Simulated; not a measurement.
## Run report: ZrS₂, single-point calculation

System: ZrS₂ (P-3m1, 12 atoms in the cell).
Method: DFT PBE, scalar-relativistic, plane waves, PAW, no spin polarisation.

The structure derives from a Materials Project entry. It belongs to a series of runs on one base structure; here: band edges sought over the zone. Figures and captions count atoms from 1; the log counts them from 0 in places.

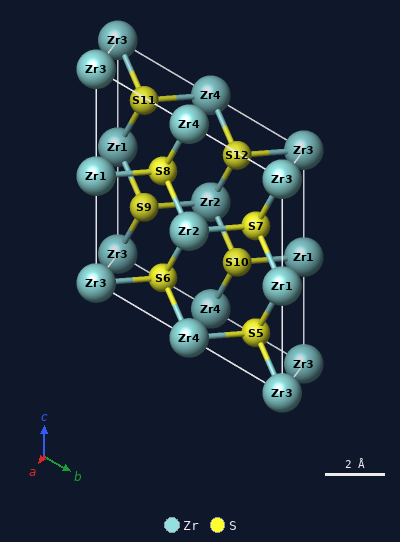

The structure (ball-and-stick view of the cell of the calculation, seen at an oblique angle; atoms are numbered from 1 in the order of the input). An atom can appear more than once, as a periodic image. Near neighbours in the periodic cell (some may lie outside the picture): Zr has 6 S at 2.57 Å; S has 3 Zr at 2.57 Å.

Input file
```yaml
crystal:
  lattice:
    - [0.0, 0.0, 6.7579074949]
    - [-3.6852084688, 6.3829683046, 0.0]
    - [-3.6852084689, -6.3829683046, 0.0]
  atoms:
    - { symbol: Zr, position: [0.0, 0.0, 0.5] }
    - { symbol: Zr, position: [0.0, 0.5, 0.5] }
    - { symbol: Zr, position: [0.0, 0.0, 0.0] }
    - { symbol: Zr, position: [0.0, 0.5, 0.0] }
    - { symbol: S, position: [0.7856835865, 0.8333333333, 0.1666666667] }
    - { symbol: S, position: [0.7856835865, 0.3333333333, 0.1666666667] }
    - { symbol: S, position: [0.7856835865, 0.8333333333, 0.6666666667] }
    - { symbol: S, position: [0.7856835865, 0.3333333333, 0.6666666667] }
    - { symbol: S, position: [0.2143164135, 0.1666666667, 0.3333333333] }
    - { symbol: S, position: [0.2143164135, 0.6666666667, 0.3333333333] }
    - { symbol: S, position: [0.2143164135, 0.1666666667, 0.8333333333] }
    - { symbol: S, position: [0.2143164135, 0.6666666667, 0.8333333333] }
basis:
  ecutwfc: 420
kpoints:
  mp_grid: { grid: [4, 6, 6] }
  band_path: { path: [VBM, CBM], npoints: 2 }
hamiltonian:
  xc: pbe
scf:
  occupations: { method: gaussian, width: 0.02 }
output:
  forces: true
  stress: true
  eigenvalues: true
checkpoint:
  read: start.run
  write: ck
  compress: false
  write_wavefunctions: false
  write_every: 100000
```

Run on 2 threads of Arm Neoverse V2, 24 GiB of memory available, shared host.

Launched with:
```bash
dft run input.yaml --threads 2 --pin off --max-ram 5120MiB --backend cpu --events-out ev --progress --plain --runs-dir out
```

Output
```
Engine: dft, aarch64-unknown-linux-gnu
Pseudopotentials: kind: paw
Pseudopotential: Zr, paw, valence charge 12, recommended cutoff 420 eV (normal), Zr.paw
Pseudopotential: S, paw, valence charge 6, recommended cutoff 420 eV (normal), S.paw
Functional definition: PBE
  parameter kappa = 0.804
  parameter beta = 0.06672455060314922
  exchange = pbe_x(kappa = kappa, mu = beta*pi^2/3)
  correlation = pbe_c(beta = beta)
Crystal: 12 atoms, lattice volume = 317.927 Å³
Basis set: ecut = 420 eV, 6227 PW (Γ), exchange–correlation on 96×100×100 points (8 copies of the dense FFT grid, shifted against one another)
Bands: 60, of which v1, the nominal top of the filled ones, is band 48 counted from 1 (47 counted from 0)
Symmetry: 48 space group operations
Space group: P-3m1 (ITA 164), of the structure as read, at distance tolerance 6.8e-5 Å
k-points: 24 of 144
Non-local potential: Zr, projectors of the file, l = 0: 3, l = 1: 2, l = 2: 2, l = 3: 2
Non-local potential: S, projectors of the file, l = 0: 2, l = 1: 2, l = 2: 2
PAW form: soft (Blöchl's): semilocal exchange-correlation on the pseudo side does not see the compensation charge
PAW one-centre angular grid: Zr, 590 points (default); XC on 64 Gauss nodes
PAW one-centre angular grid: S, 110 points (default); XC on 64 Gauss nodes
Initial density: read from a saved state, or passed on in memory by an earlier SCF of this step, an earlier step, the calling program or the single point that the run made first
Initial wavefunctions: pseudopotential atomic-orbital guess
Functional: x = pbe(κ = 0.804, μ = 0.2195149727645171), c = pbe(β = 0.06672455060314922)
iter 1 solved again at ethr=1.40e-7 eV; its pass at ethr=3.10e-3 eV (dr2=1.34e-4 eV) is discarded
SCF iter   1: F=—  HF=-23970.614702 eV  |F-HF|=—  |Δ(HF+E_count)|=         —  Δρ=5.77e-7  dr2=8.96e-10  ethr=1.40e-7  ⟨swp⟩=3.2  Hψ=9993  notcnv=0
eigensolver tolerance schedule: the retry pair's looser diagonalisation over-reported the residual by 150018.48 of it (diagonalisation noise at an unbounded share of the residual, at the tolerance the schedule requests for it); recorded, not acted on — ethr = c·dr2/N_el stays at c = 1.0e-1
preconditioner: auto → Resta (q_TF=auto, 2.235 Å⁻¹)  ε∞=6.5  [insulator: Δε(μ)=1.135 eV  Ē_g=7.133 eV  σ=0.020 eV  W_gap=1.00  n_scr=70 (ndim 8)  ℏωp=16.7 eV  f_vac=0.148  D(μ)=0.00/eV (n_scr^D=0)  ε∞_Penn≈6.5]
SCF iter   2: F=—  HF=-23970.614728 eV  |F-HF|=—  |Δ(HF+E_count)|=   2.61e-5  Δρ=2.67e-7  dr2=1.25e-10  ethr=1.00e-12  ⟨swp⟩=8.0  Hψ=6170  notcnv=0
SCF iter   3: F=-23970.614728 eV  HF=-23970.614728 eV  |F-HF|=4.37e-11  |Δ(HF+E_count)|=  3.27e-11  Δρ=1.49e-7  dr2=3.46e-11  ethr=1.00e-12  ⟨swp⟩=1.0  Hψ=2976  notcnv=0
SCF 1 converged in 3 iterations: F = -23970.614728 eV  dr2 = 3.46e-11
  greatest PAW one-centre occupation: 0.995 electrons in one spin orbital (limit 2), on the Zr atom at site 3 (counted from 0), in its partial waves of l = 0
NSCF: frozen V_eff on 34 k-points
NSCF: frozen V_eff on 34 k-points
NSCF: frozen V_eff on 34 k-points
NSCF: frozen V_eff on 34 k-points
NSCF: frozen V_eff on 33 k-points
NSCF: frozen V_eff on 10 k-points
NSCF: frozen V_eff on 8 k-points
NSCF: frozen V_eff on 8 k-points
NSCF: frozen V_eff on 3 k-points
SCF converged after 3 iterations
Free energy (F): -23970.614728 eV
Harris-Foulkes:  -23970.614728 eV  (|F-HF|=4.37e-11)
Internal energy: -23970.614728 eV  (E = F + TS)
E sigma→0 (E₀):  -23970.614728 eV
Fermi energy:    5.578904 eV
--- Per-component energies (eV) ---
  E_band       = -841.817321
  E_kinetic    = 2182.497071
  E_local      = -6839.780864  (includes V_loc(G=0)·N_el)
  E_nonlocal   = 538.007236
  E_hartree    = 2549.751398
  E_xc         = -1425.805423
  E_vxc        = -1465.476540  (∫ρ·V_xc dr)
  E_paw        = -16615.101369  (= ΣΔE_a)
  E_vpaw       = -356.567281  (= ΣTr[D̂ρ^β])
  E_aug_tail   = 0.000109  (compensation charges beyond the density's cutoff)
  E_ewald      = -4360.182886
  E_smearing   = -0.000000  (= −TS)
  E_closure    = 0.000000  (closes the sum)
  Σ components = -23970.614728   (vs F -23970.614728, Δ=0.00e0)
--- Forces (eV/Å), atoms counted from 1 ---
  atom   1  Zr     0.00000000    -0.00000000     0.00000000
  atom   2  Zr     0.00000000     0.00000000     0.00000000
  atom   3  Zr     0.00000000     0.00000000     0.00000000
  atom   4  Zr    -0.00000000     0.00000000     0.00000000
  atom   5  S      0.00000000     0.00000000    -0.00068251
  atom   6  S      0.00000000     0.00000000    -0.00068251
  atom   7  S      0.00000000     0.00000000    -0.00068251
  atom   8  S      0.00000000     0.00000000    -0.00068251
  atom   9  S     -0.00000000    -0.00000000     0.00068251
  atom  10  S     -0.00000000    -0.00000000     0.00068251
  atom  11  S     -0.00000000    -0.00000000     0.00068251
  atom  12  S     -0.00000000    -0.00000000     0.00068251
  max |Σ_I F_I| component: 4.63e-18 eV/Å
--- Stress (GPa, compression-positive) ---
        0.001530       0.000000       0.000000
        0.000000       0.001530       0.000000
        0.000000       0.000000       0.008492
  P = ⅓ Tr σ = 0.0039 GPa (0.039 kbar)
--- Band table (eV; the first three rows and the last of 24) ---
  k-point 0: bands = ["-43.8801", "-43.8623", "-43.8623", "-43.8623", "-22.0357", "-22.0357", "-22.0357", "-21.9337", "-21.8784", "-21.8784", "-21.8784", "-21.8420", "-21.8420", "-21.8420", "-21.7879", "-21.7879", "-7.3665", "-6.5101", "-6.5101", "-6.5101", "-6.1611", "-6.0250", "-6.0250", "-6.0250", "0.8553", "0.8553", "0.8553", "1.1714", "2.4005", "2.4005", "2.4045", "2.4045", "2.4045", "2.6529", "2.6529", "2.6529", "2.8148", "2.8148", "2.8148", "3.7232", "3.7232", "3.7232", "4.0523", "4.0523", "4.0523", "4.6136", "5.0113", "5.0113", "6.2560", "6.2560", "6.2560", "6.6982", "6.6982", "7.5143", "8.3682", "8.3682", "8.3682", "8.6505", "8.6505", "8.6505"]
  k-point 1: bands = ["-43.8789", "-43.8635", "-43.8623", "-43.8623", "-22.0263", "-22.0263", "-22.0196", "-21.9301", "-21.8821", "-21.8786", "-21.8786", "-21.8517", "-21.8517", "-21.8384", "-21.8049", "-21.7915", "-7.2970", "-6.5168", "-6.4794", "-6.4794", "-6.1740", "-6.0992", "-6.0596", "-6.0596", "0.9775", "0.9775", "1.0378", "1.2612", "2.2179", "2.2179", "2.2546", "2.2876", "2.4434", "2.6710", "2.7503", "2.7503", "2.8112", "2.8756", "2.8756", "3.7339", "3.7339", "3.7947", "3.7947", "3.8496", "4.0387", "4.5461", "4.7267", "4.8125", "6.2991", "6.5003", "6.5003", "6.7744", "6.9390", "7.5973", "8.3032", "8.3086", "8.3086", "8.5810", "8.5810", "8.6078"]
  k-point 2: bands = ["-43.8756", "-43.8668", "-43.8623", "-43.8623", "-22.0032", "-22.0032", "-21.9754", "-21.9202", "-21.8921", "-21.8809", "-21.8809", "-21.8732", "-21.8732", "-21.8510", "-21.8285", "-21.8015", "-7.1036", "-6.5981", "-6.3946", "-6.3946", "-6.2245", "-6.2076", "-6.1522", "-6.1522", "1.2969", "1.2969", "1.4791", "1.5086", "2.0127", "2.0127", "2.0812", "2.1529", "2.5460", "2.5500", "2.6943", "2.7514", "2.7514", "2.9451", "2.9451", "3.2257", "3.2257", "3.6330", "3.9011", "3.9011", "4.0419", "4.2641", "4.4495", "4.8466", "6.4122", "6.7339", "6.9701", "6.9701", "7.4094", "7.8382", "8.0968", "8.0968", "8.1255", "8.4336", "8.4953", "8.4953"]
  k-point 23: bands = ["-43.8690", "-43.8690", "-43.8690", "-43.8601", "-21.9581", "-21.9581", "-21.9320", "-21.9320", "-21.9320", "-21.9002", "-21.9002", "-21.9002", "-21.8723", "-21.8337", "-21.8337", "-21.8337", "-6.6483", "-6.6483", "-6.6483", "-6.3122", "-6.3122", "-6.3122", "-6.2035", "-6.2035", "1.7444", "1.7444", "1.7444", "1.8174", "1.8174", "2.0033", "2.0314", "2.0314", "2.0314", "2.5058", "2.5058", "2.5058", "3.1496", "3.1496", "3.1496", "3.2841", "3.2841", "3.4237", "3.5123", "3.5123", "3.5123", "4.4894", "4.4894", "4.4894", "7.1670", "7.1670", "7.1670", "7.3144", "7.3144", "7.3144", "7.4073", "8.1033", "8.1033", "8.5699", "8.5699", "8.5699"]
```

Results in brief

| quantity | value |
| --- | --- |
| outcome | converged |
| space group (tolerance 0.01 Å) | P-3m1 (164) |
| electrons treated | 96 |
| free energy | −23970.6147 eV |
| Fermi energy | 5.579 eV |
| gap on the k-point mesh | 1.14 eV |
| gap on the band path | 1.14 eV |
| pressure | 0.00 GPa |
| largest force (length of the vector) | 0.001 eV/Å |
| wall time | 57 s (CPU time 1.9 min) |
| peak memory | 0.78 GiB |
